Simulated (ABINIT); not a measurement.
# Electron bands of WN₂

WN₂, hexagonal, space group P6̄m2 (No. 187), with a = 2.916 Å and c = 3.901 Å. These bands were taken from an LDA calculation by ABINIT (a plane-wave cutoff of 980 eV). Dots are the computed points. Zero is the top of the valence band.

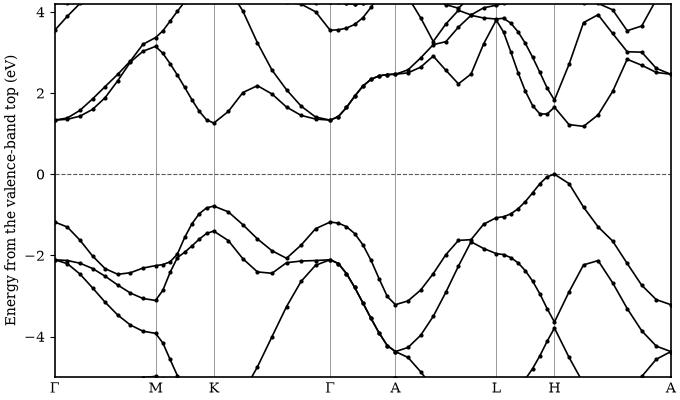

Along this path the valence-band top lies at H and the conduction-band bottom between H and A (about 25 % of the way from H). The gap between them is 1.18 eV and indirect; the smallest vertical gap is 1.45 eV, between H and A (about 12 % of the way from H). Gaps from LDA tend to fall short of measured ones, often by a third or more. The run leaves out spin–orbit coupling, which for W splits and shifts bands noticeably. Whether WN₂ takes this structure at room conditions isn't tested here.

| point | highest filled (eV) | lowest empty (eV) | difference (eV) |
| --- | --- | --- | --- |
| Γ | −1.18 | 1.33 | 2.51 |
| M | −2.25 | 3.15 | 5.40 |
| K | −0.79 | 1.26 | 2.05 |
| A | −3.22 | 2.46 | 5.68 |
| L | −1.07 | 3.80 | 4.87 |
| H | 0.00 | 1.65 | 1.65 |

Measured cost of this study's runs, whether or not they are used above (ABINIT, LDA, WN2, 3 atoms, cutoff 36 Ha), all on 1 thread of Arm Neoverse V1, shared host:

| run | k-mesh | wall time |
| --- | --- | --- |
| SCF | 9×9×6 | 52 s |
| bands | – | 41 s |

Each time is that of one step. Some steps read the files of earlier runs, which need not all be listed here.
